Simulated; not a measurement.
Field-gradient calculation of Hf₁₅VO₃₂ (charge +1) (part 1 of 2)

Hf₁₅VO₃₂ (defect cell, 48 atoms in the cell, total charge +1), computed with DFT, PBE, plane-wave PAW, default files, scalar-relativistic, no spin polarisation.

The structure derives from an entry of the Crystallography Open Database. It belongs to a series of runs on one base structure; here: V on a Hf site, charge +1, host positions.

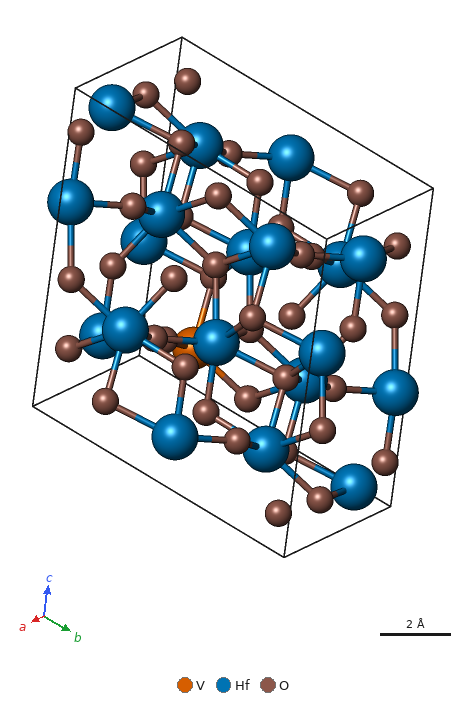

The structure as given in the input (ball-and-stick view of the cell of the calculation, seen slightly off an axis). An atom can appear more than once, as a periodic image.

## Input
```yaml
crystal:
  lattice:
    - [-5.9766630598, 5.1857, 5.2138671406]
    - [4.2593369402, -5.1857, 5.2138671406]
    - [5.9766630598, 5.1857, -5.2138671406]
  atoms:
    - { symbol: V, position: [0.12385, 0.24175, 0.1576] }
    - { symbol: Hf, position: [0.62385, 0.74175, 0.1576] }
    - { symbol: Hf, position: [0.62385, 0.24175, 0.6576] }
    - { symbol: Hf, position: [0.12385, 0.74175, 0.6576] }
    - { symbol: Hf, position: [0.41585, 0.50825, 0.6321] }
    - { symbol: Hf, position: [0.91585, 0.00825, 0.6321] }
    - { symbol: Hf, position: [0.91585, 0.50825, 0.1321] }
    - { symbol: Hf, position: [0.41585, 0.00825, 0.1321] }
    - { symbol: Hf, position: [0.87615, 0.75825, 0.8424] }
    - { symbol: Hf, position: [0.37615, 0.25825, 0.8424] }
    - { symbol: Hf, position: [0.37615, 0.75825, 0.3424] }
    - { symbol: Hf, position: [0.87615, 0.25825, 0.3424] }
    - { symbol: Hf, position: [0.58415, 0.49175, 0.3679] }
    - { symbol: Hf, position: [0.08415, 0.99175, 0.3679] }
    - { symbol: Hf, position: [0.08415, 0.49175, 0.8679] }
    - { symbol: Hf, position: [0.58415, 0.99175, 0.8679] }
    - { symbol: O, position: [0.6191, 0.4644, 0.6034] }
    - { symbol: O, position: [0.1191, 0.9644, 0.6034] }
    - { symbol: O, position: [0.1191, 0.4644, 0.1034] }
    - { symbol: O, position: [0.6191, 0.9644, 0.1034] }
    - { symbol: O, position: [0.139, 0.2856, 0.4047] }
    - { symbol: O, position: [0.639, 0.7856, 0.4047] }
    - { symbol: O, position: [0.639, 0.2856, 0.9047] }
    - { symbol: O, position: [0.139, 0.7856, 0.9047] }
    - { symbol: O, position: [0.3809, 0.5356, 0.3966] }
    - { symbol: O, position: [0.8809, 0.0356, 0.3966] }
    - { symbol: O, position: [0.8809, 0.5356, 0.8966] }
    - { symbol: O, position: [0.3809, 0.0356, 0.8966] }
    - { symbol: O, position: [0.861, 0.7144, 0.5953] }
    - { symbol: O, position: [0.361, 0.2144, 0.5953] }
    - { symbol: O, position: [0.361, 0.7144, 0.0953] }
    - { symbol: O, position: [0.861, 0.2144, 0.0953] }
    - { symbol: O, position: [0.33915, 0.21045, 0.2029] }
    - { symbol: O, position: [0.83915, 0.71045, 0.2029] }
    - { symbol: O, position: [0.83915, 0.21045, 0.7029] }
    - { symbol: O, position: [0.33915, 0.71045, 0.7029] }
    - { symbol: O, position: [0.49245, 0.53955, 0.8787] }
    - { symbol: O, position: [0.99245, 0.03955, 0.8787] }
    - { symbol: O, position: [0.99245, 0.53955, 0.3787] }
    - { symbol: O, position: [0.49245, 0.03955, 0.3787] }
    - { symbol: O, position: [0.66085, 0.78955, 0.7971] }
    - { symbol: O, position: [0.16085, 0.28955, 0.7971] }
    - { symbol: O, position: [0.16085, 0.78955, 0.2971] }
    - { symbol: O, position: [0.66085, 0.28955, 0.2971] }
    - { symbol: O, position: [0.50755, 0.46045, 0.1213] }
    - { symbol: O, position: [0.00755, 0.96045, 0.1213] }
    - { symbol: O, position: [0.00755, 0.46045, 0.6213] }
    - { symbol: O, position: [0.50755, 0.96045, 0.6213] }
total_charge: 1
kpoints:
  mp_grid: { grid: [3, 3, 3] }
scf:
  occupations: { method: fermi_dirac, width: 0.01 }
hamiltonian:
  xc: pbe
  pseudopotentials: { kind: paw }
output:
  forces: true
  stress: true
  populations: true
  efg:
    quadrupole_moments_barn: { V: -0.052, Hf: 3.365, O: -0.02558 }
    contact_densities: true
```

Launch command:
```bash
dft run input.yaml --threads 4 --pin off --max-ram 10240MiB --backend cpu --events-out ev --progress --plain --runs-dir out
```

## Output
```
Hf: output.efg is read without spin–orbit coupling, which moves field gradients at and beside such atoms by some per cent and up to a factor of two; PAW files take it under magnetization.noncollinear and magnetization.spin_orbit
Engine: dft, x86_64-unknown-linux-gnu
Pseudopotentials: kind: paw
Pseudopotential: V, paw, valence charge 13, recommended cutoff 420 eV (normal), V.paw
Pseudopotential: Hf, paw, valence charge 26, recommended cutoff 420 eV (normal), Hf.paw
Pseudopotential: O, paw, valence charge 6, recommended cutoff 420 eV (normal), O.paw
Functional definition: PBE
  parameter kappa = 0.804
  parameter beta = 0.06672455060314922
  exchange = pbe_x(kappa = kappa, mu = beta*pi^2/3)
  correlation = pbe_c(beta = beta)
Crystal: 48 atoms, lattice volume = 553.513 Å³
Basis set: ecut = 420 eV, 10821 PW (Γ), exchange–correlation on 128×120×128 points (8 copies of the dense FFT grid, shifted against one another)
Bands: 357, of which v1, the nominal top of the filled ones, is band 297 counted from 1 (296 counted from 0)
Symmetry: 1 space group operations
Space group: P1 (ITA 1), of the structure as read, at distance tolerance 8.2e-5 Å
k-points: 14 of 27 (time reversal used)
Non-local potential: V, projectors of the file, l = 0: 3, l = 1: 2, l = 2: 3, l = 3: 1
Non-local potential: Hf, projectors of the file, l = 0: 3, l = 1: 2, l = 2: 2, l = 3: 3
Non-local potential: O, projectors of the file, l = 0: 2, l = 1: 2, l = 2: 1
PAW form: soft (Blöchl's): semilocal exchange-correlation on the pseudo side does not see the compensation charge
PAW one-centre angular grid: V, 590 points (default); XC on 64 Gauss nodes
PAW one-centre angular grid: Hf, 590 points (default); XC on 64 Gauss nodes
PAW one-centre angular grid: O, 110 points (default); XC on 64 Gauss nodes
Initial density: superposition of atomic densities (neutral atoms scaled as one to the charged cell's electrons: chi_scale 0, normalization atom), corrected by the library's trained network
Initial wavefunctions: pseudopotential atomic-orbital guess
Functional: x = pbe(κ = 0.804, μ = 0.2195149727645171), c = pbe(β = 0.06672455060314922)
SCF iter   1: F=—  HF=-256989.015078 eV  |F-HF|=—  |Δ(HF+E_count)|=         —  Δρ=3.43e-2  dr2=1.29e1  ethr=1.77e-3  ⟨swp⟩=5.1  Hψ=14868  notcnv=0  defer=655
preconditioner: auto → Resta (q_TF=auto, 2.761 Å⁻¹)  ε∞=5.3  [insulator: Δε(μ)=2.385 eV  Ē_g=17.983 eV  σ=0.010 eV  W_gap=1.00  n_scr=202 (ndim 8)  ℏωp=37.4 eV  f_vac=0.076  D(μ)=0.00/eV (n_scr^D=0)  ε∞_Penn≈5.3]
SCF iter   2: F=—  HF=-256991.154313 eV  |F-HF|=—  |Δ(HF+E_count)|=    2.14e0  Δρ=1.25e-1  dr2=1.32e2  ethr=1.77e-3  ⟨swp⟩=3.0  Hψ=10051  notcnv=0  defer=770  recentre
preconditioner: auto → LDOS  [metal: Δε(μ)=0.015 eV  Ē_g=17.412 eV  σ=0.010 eV  W_gap=0.34  n_scr=202 (ndim 8)  ℏωp=37.2 eV  f_vac=0.076  D(μ)=14.77/eV (n_scr^D=94)  β→1.0]
SCF iter   3: F=—  HF=-256988.385839 eV  |F-HF|=—  |Δ(HF+E_count)|=    2.77e0  Δρ=2.92e-2  dr2=9.09e0  ethr=1.77e-3  ⟨swp⟩=3.6  Hψ=8524  notcnv=0  defer=770
SCF iter   4: F=—  HF=-256987.588115 eV  |F-HF|=—  |Δ(HF+E_count)|=   7.98e-1  Δρ=1.81e-2  dr2=3.11e0  ethr=1.53e-3  ⟨swp⟩=2.0  Hψ=5061  notcnv=0  defer=770
SCF iter   5: F=—  HF=-256987.278036 eV  |F-HF|=—  |Δ(HF+E_count)|=   3.10e-1  Δρ=3.84e-3  dr2=7.71e-2  ethr=5.24e-4  ⟨swp⟩=2.0  Hψ=5170  notcnv=0  defer=770
SCF iter   6: F=—  HF=-256987.302111 eV  |F-HF|=—  |Δ(HF+E_count)|=   2.41e-2  Δρ=7.48e-3  dr2=5.37e-1  ethr=1.30e-5  ⟨swp⟩=3.0  Hψ=8526  notcnv=0  defer=770
SCF iter   7: F=—  HF=-256987.270194 eV  |F-HF|=—  |Δ(HF+E_count)|=   3.19e-2  Δρ=7.85e-4  dr2=4.20e-3  ethr=1.30e-5  ⟨swp⟩=3.0  Hψ=8526  notcnv=0  defer=770
SCF iter   8: F=—  HF=-256987.269435 eV  |F-HF|=—  |Δ(HF+E_count)|=   7.60e-4  Δρ=4.92e-4  dr2=1.44e-3  ethr=7.08e-7  ⟨swp⟩=2.0  Hψ=8674  notcnv=0  defer=770
SCF iter   9: F=—  HF=-256987.269363 eV  |F-HF|=—  |Δ(HF+E_count)|=   7.19e-5  Δρ=1.53e-4  dr2=1.51e-4  ethr=2.42e-7  ⟨swp⟩=2.0  Hψ=8400  notcnv=0  defer=770
SCF iter  10: F=—  HF=-256987.269319 eV  |F-HF|=—  |Δ(HF+E_count)|=   4.41e-5  Δρ=5.34e-5  dr2=1.55e-5  ethr=2.55e-8  ⟨swp⟩=2.0  Hψ=5085  notcnv=0  defer=770
SCF iter  11: F=—  HF=-256987.268669 eV  |F-HF|=—  |Δ(HF+E_count)|=   6.49e-4  Δρ=1.38e-5  dr2=7.89e-7  ethr=2.61e-9  ⟨swp⟩=2.0  Hψ=8114  notcnv=0  defer=770
SCF iter  12: F=-256987.268669 eV  HF=-256987.268669 eV  |F-HF|=3.92e-8  |Δ(HF+E_count)|=   2.10e-8  Δρ=5.17e-6  dr2=9.26e-8  ethr=1.68e-11  ⟨swp⟩=9.9  Hψ=23794  notcnv=0
SCF 1 converged in 12 iterations: F = -256987.268669 eV  dr2 = 9.26e-8
  greatest PAW one-centre occupation: 1.000 electrons in one spin orbital (limit 2), on the V atom at site 0 (counted from 0), in its partial waves of l = 0
```

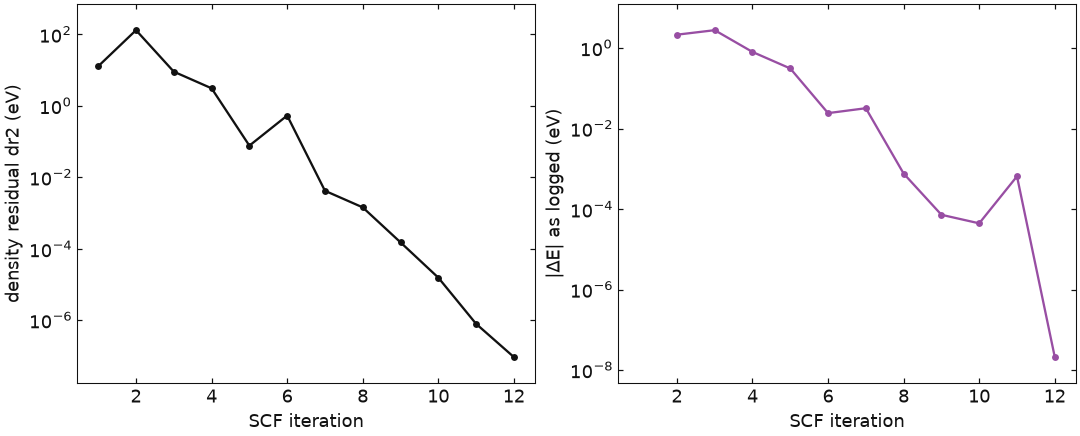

Convergence of the self-consistent field: density residual dr2 and size of the energy change against the SCF iteration. The residual falls unevenly and jumps up by a factor of two or more 2 times on the way down.

```
SCF converged after 12 iterations
Free energy (F): -256987.268669 eV
Harris-Foulkes:  -256987.268669 eV  (|F-HF|=3.92e-8)
Internal energy: -256987.268669 eV  (E = F + TS)
E sigma→0 (E₀):  -256987.268669 eV
Fermi energy:    13.972808 eV
--- Per-component energies (eV) ---
  E_band       = -320.462939
  E_kinetic    = 12243.220941
  E_local      = -95280.396400  (includes V_loc(G=0)·N_el)
  E_nonlocal   = -17160.659885
  E_hartree    = 43497.796244
  E_xc         = -6983.383879
  E_vxc        = -7160.424575  (∫ρ·V_xc dr)
  E_paw        = -110073.987350  (= ΣΔE_a)
  E_vpaw       = 20042.131890  (= ΣTr[D̂ρ^β])
  E_aug_tail   = 0.079359  (compensation charges beyond the density's cutoff)
  E_ewald      = -83229.937700
  E_smearing   = -0.000000  (= −TS)
  E_closure    = 0.000000  (closes the sum)
  E_deformation_potential = 22.917803  (in the stress; not in F)
  Σ components = -256987.268669   (vs F -256987.268669, Δ=0.00e0)
--- Forces (eV/Å), atoms counted from 1 ---
  atom   1  V     -0.97007396     0.76396270    -0.20617570
  atom   2  Hf     0.12446735    -0.13907337     0.00697418
  atom   3  Hf     0.28003932     0.04073005     0.00649773
  atom   4  Hf     0.11510016     0.02556411     0.23609498
  atom   5  Hf     0.08641964     0.41984898    -0.07253628
  atom   6  Hf    -0.53730816    -0.60037264     0.42929173
  atom   7  Hf     0.08436664    -0.15078518    -0.36104911
  atom   8  Hf    -1.09114012     0.41042727    -0.28171584
  atom   9  Hf    -0.70022001    -0.03862023    -0.52974307
  atom  10  Hf    -0.19691623     0.01615498    -0.06857642
  atom  11  Hf     0.04765189     0.01870055     0.34766075
  atom  12  Hf     0.02751401    -0.11218537    -0.19101142
  atom  13  Hf     0.19687731     0.16874744     0.77066776
  atom  14  Hf     0.48516168     0.63671461    -0.23251950
  atom  15  Hf    -0.20028601    -0.22841975     0.28080516
  atom  16  Hf     0.15906621    -0.25373706    -0.10441878
  atom  17  O     -0.16135387    -0.16307925    -0.00184042
  atom  18  O     -0.15257765    -0.12960286    -0.08305751
  atom  19  O     -0.84447453     1.50310567    -1.46874792
  atom  20  O     -0.07465191    -0.06252553    -0.03447728
  atom  21  O     -1.15020783    -1.00693054     0.78919129
  atom  22  O      0.23864013     0.02322187    -0.07878289
  atom  23  O      0.14304109     0.13159315     0.08611254
  atom  24  O      0.35351290    -0.09504861     0.10179507
  atom  25  O     -0.50751919    -0.58218419    -0.99097087
  atom  26  O      0.17314356     0.15417872     0.15543415
  atom  27  O      0.23413393     0.07453367     0.17302229
  atom  28  O      0.24202878     0.08334162    -0.00177457
  atom  29  O      0.16959998     0.05934769    -0.06413433
  atom  30  O     -0.17244666    -0.19822839    -0.09568239
  atom  31  O     -0.04511374    -0.00994284    -0.15531578
  atom  32  O     -0.89254625     1.03323449     0.80824960
  atom  33  O      1.56667191    -2.29570105    -1.36859361
  atom  34  O     -0.50824469     0.21321216     0.04936216
  atom  35  O     -0.46215437     0.33650837    -0.18242909
  atom  36  O     -0.51297332     0.20551610    -0.13552280
  atom  37  O      0.36353770     0.11551914     0.21774294
  atom  38  O      2.85929863     1.78998457     0.47490831
  atom  39  O      0.31071424     0.12626893     0.09304513
  atom  40  O      0.39818074     0.01817844     0.18348758
  atom  41  O      0.29494178    -0.11465009     0.28253137
  atom  42  O      0.45745055    -0.24278187     0.02730052
  atom  43  O      0.21689400    -0.25641836     0.17063408
  atom  44  O      0.57673046    -0.38068198     0.01675158
  atom  45  O     -0.32230638    -0.03097525    -0.30287628
  atom  46  O      0.29219455    -0.93794411     1.69241174
  atom  47  O     -0.45325920    -0.12536584    -0.19573392
  atom  48  O     -0.54161107    -0.21332486    -0.19229443
  max |Σ_I F_I| component: 1.61e-5 eV/Å
--- Stress (GPa, compression-positive) ---
        4.100559       0.320602       0.261114
        0.320602       3.390742      -0.067693
        0.261114      -0.067693       4.861455
  P = ⅓ Tr σ = 4.1176 GPa (41.176 kbar)
--- PAW observables at the nuclei: V_zz in 10²¹ V/m², potentials from the cell's mean, atoms counted from 1 ---
  atom   1  V  V_zz =    +1.906308   η = 0.6009   by run symmetry: allowed   C_q = -2.3969 MHz
            electrostatic potential = -2691.905770 V   contact ρ = 66006.707118 e/Å³
  atom   2  Hf V_zz =   +12.160530   η = 0.5266   by run symmetry: allowed   C_q = +989.4456 MHz
            electrostatic potential = -14179.217380 V   contact ρ = 7528576.147146 e/Å³
  atom   3  Hf V_zz =   +12.043567   η = 0.5511   by run symmetry: allowed   C_q = +979.9289 MHz
            electrostatic potential = -14179.209368 V   contact ρ = 7528576.128989 e/Å³
  atom   4  Hf V_zz =   +12.047872   η = 0.5277   by run symmetry: allowed   C_q = +980.2792 MHz
            electrostatic potential = -14179.228115 V   contact ρ = 7528576.191051 e/Å³
  atom   5  Hf V_zz =   +12.902140   η = 0.3143   by run symmetry: allowed   C_q = +1049.7870 MHz
            electrostatic potential = -14179.128874 V   contact ρ = 7528576.920143 e/Å³
  atom   6  Hf V_zz =   +13.295231   η = 0.2928   by run symmetry: allowed   C_q = +1081.7710 MHz
            electrostatic potential = -14179.071605 V   contact ρ = 7528575.321064 e/Å³
  atom   7  Hf V_zz =   +12.244312   η = 0.7961   by run symmetry: allowed   C_q = +996.2626 MHz
            electrostatic potential = -14179.132843 V   contact ρ = 7528577.030175 e/Å³
  atom   8  Hf V_zz =   -11.748118   η = 0.9286   by run symmetry: allowed   C_q = -955.8896 MHz
            electrostatic potential = -14179.064725 V   contact ρ = 7528576.041901 e/Å³
  atom   9  Hf V_zz =   +12.033343   η = 0.6453   by run symmetry: allowed   C_q = +979.0970 MHz
            electrostatic potential = -14179.022022 V   contact ρ = 7528576.782006 e/Å³
  atom  10  Hf V_zz =   +12.139294   η = 0.5544   by run symmetry: allowed   C_q = +987.7178 MHz
            electrostatic potential = -14179.268868 V   contact ρ = 7528576.164096 e/Å³
  atom  11  Hf V_zz =   +11.254818   η = 0.5914   by run symmetry: allowed   C_q = +915.7521 MHz
            electrostatic potential = -14179.095513 V   contact ρ = 7528577.111176 e/Å³
  atom  12  Hf V_zz =   +12.405306   η = 0.4582   by run symmetry: allowed   C_q = +1009.3619 MHz
            electrostatic potential = -14179.123778 V   contact ρ = 7528576.677646 e/Å³
  atom  13  Hf V_zz =   +11.960676   η = 0.5665   by run symmetry: allowed   C_q = +973.1844 MHz
            electrostatic potential = -14179.048247 V   contact ρ = 7528576.699596 e/Å³
  atom  14  Hf V_zz =   +11.459864   η = 0.6483   by run symmetry: allowed   C_q = +932.4357 MHz
            electrostatic potential = -14179.057500 V   contact ρ = 7528576.576707 e/Å³
  atom  15  Hf V_zz =   +12.946964   η = 0.3968   by run symmetry: allowed   C_q = +1053.4341 MHz
            electrostatic potential = -14179.158859 V   contact ρ = 7528577.067000 e/Å³
  atom  16  Hf V_zz =   +11.334631   η = 0.3946   by run symmetry: allowed   C_q = +922.2461 MHz
            electrostatic potential = -14179.187776 V   contact ρ = 7528576.547526 e/Å³
  atom  17  O  V_zz =    +0.948105   η = 0.6085   by run symmetry: allowed   C_q = -0.5864 MHz
            electrostatic potential = -629.621843 V   contact ρ = 2156.181650 e/Å³
  atom  18  O  V_zz =    +1.211459   η = 0.7516   by run symmetry: allowed   C_q = -0.7493 MHz
            electrostatic potential = -629.700166 V   contact ρ = 2156.165891 e/Å³
  atom  19  O  V_zz =    +4.940212   η = 0.5804   by run symmetry: allowed   C_q = -3.0556 MHz
            electrostatic potential = -628.907807 V   contact ρ = 2157.339126 e/Å³
  atom  20  O  V_zz =    +0.944825   η = 0.7708   by run symmetry: allowed   C_q = -0.5844 MHz
            electrostatic potential = -629.665251 V   contact ρ = 2156.184826 e/Å³
  atom  21  O  V_zz =    +6.169130   η = 0.3336   by run symmetry: allowed   C_q = -3.8157 MHz
            electrostatic potential = -628.957817 V   contact ρ = 2157.325466 e/Å³
  atom  22  O  V_zz =    +1.028377   η = 0.3606   by run symmetry: allowed   C_q = -0.6361 MHz
            electrostatic potential = -629.627504 V   contact ρ = 2156.183369 e/Å³
  atom  23  O  V_zz =    -0.960565   η = 0.8310   by run symmetry: allowed   C_q = +0.5941 MHz
            electrostatic potential = -629.698825 V   contact ρ = 2156.183510 e/Å³
  atom  24  O  V_zz =    +1.034132   η = 0.6946   by run symmetry: allowed   C_q = -0.6396 MHz
            electrostatic potential = -629.613584 V   contact ρ = 2156.185655 e/Å³
  atom  25  O  V_zz =    +5.050828   η = 0.2440   by run symmetry: allowed   C_q = -3.1240 MHz
            electrostatic potential = -629.027927 V   contact ρ = 2157.208522 e/Å³
  atom  26  O  V_zz =    +1.342682   η = 0.4619   by run symmetry: allowed   C_q = -0.8305 MHz
            electrostatic potential = -629.594213 V   contact ρ = 2156.209870 e/Å³
  atom  27  O  V_zz =    -1.033464   η = 0.7214   by run symmetry: allowed   C_q = +0.6392 MHz
            electrostatic potential = -629.620869 V   contact ρ = 2156.174494 e/Å³
  atom  28  O  V_zz =    +1.161799   η = 0.7679   by run symmetry: allowed   C_q = -0.7186 MHz
            electrostatic potential = -629.710541 V   contact ρ = 2156.162661 e/Å³
  atom  29  O  V_zz =    -1.081771   η = 0.5739   by run symmetry: allowed   C_q = +0.6691 MHz
            electrostatic potential = -629.543599 V   contact ρ = 2156.222953 e/Å³
  atom  30  O  V_zz =    +1.174652   η = 0.6179   by run symmetry: allowed   C_q = -0.7265 MHz
            electrostatic potential = -629.660679 V   contact ρ = 2156.192140 e/Å³
  atom  31  O  V_zz =    +1.008026   η = 0.2633   by run symmetry: allowed   C_q = -0.6235 MHz
            electrostatic potential = -629.641883 V   contact ρ = 2156.209812 e/Å³
  atom  32  O  V_zz =    +4.940762   η = 0.2347   by run symmetry: allowed   C_q = -3.0560 MHz
            electrostatic potential = -629.229658 V   contact ρ = 2156.957866 e/Å³
  atom  33  O  V_zz =    +5.126137   η = 0.6706   by run symmetry: allowed   C_q = -3.1706 MHz
            electrostatic potential = -628.979722 V   contact ρ = 2157.710396 e/Å³
  atom  34  O  V_zz =    +1.013896   η = 0.8512   by run symmetry: allowed   C_q = -0.6271 MHz
            electrostatic potential = -630.065034 V   contact ρ = 2156.352032 e/Å³
  atom  35  O  V_zz =    +0.991122   η = 0.2204   by run symmetry: allowed   C_q = -0.6130 MHz
            electrostatic potential = -630.076177 V   contact ρ = 2156.356213 e/Å³
  atom  36  O  V_zz =    +1.172490   η = 0.9244   by run symmetry: allowed   C_q = -0.7252 MHz
            electrostatic potential = -630.141977 V   contact ρ = 2156.310679 e/Å³
  atom  37  O  V_zz =    +1.342835   η = 0.6843   by run symmetry: allowed   C_q = -0.8306 MHz
            electrostatic potential = -630.184689 V   contact ρ = 2156.274407 e/Å³
  atom  38  O  V_zz =    +5.608628   η = 0.1897   by run symmetry: allowed   C_q = -3.4691 MHz
            electrostatic potential = -629.115521 V   contact ρ = 2157.639865 e/Å³
  atom  39  O  V_zz =    -1.225004   η = 0.8836   by run symmetry: allowed   C_q = +0.7577 MHz
            electrostatic potential = -630.133683 V   contact ρ = 2156.300755 e/Å³
  atom  40  O  V_zz =    +1.120700   η = 0.4279   by run symmetry: allowed   C_q = -0.6932 MHz
            electrostatic potential = -630.062556 V   contact ρ = 2156.342715 e/Å³
  atom  41  O  V_zz =    +1.106167   η = 0.6570   by run symmetry: allowed   C_q = -0.6842 MHz
            electrostatic potential = -630.021936 V   contact ρ = 2156.337128 e/Å³
```

Time and hardware: the run behind this (48 atoms in its input) needed 2.8 min of wall time on 4 threads of AMD EPYC 7B13 (Zen 3), with a peak memory of 4.8 GiB. The machine was shared with other jobs. The program was a development build.
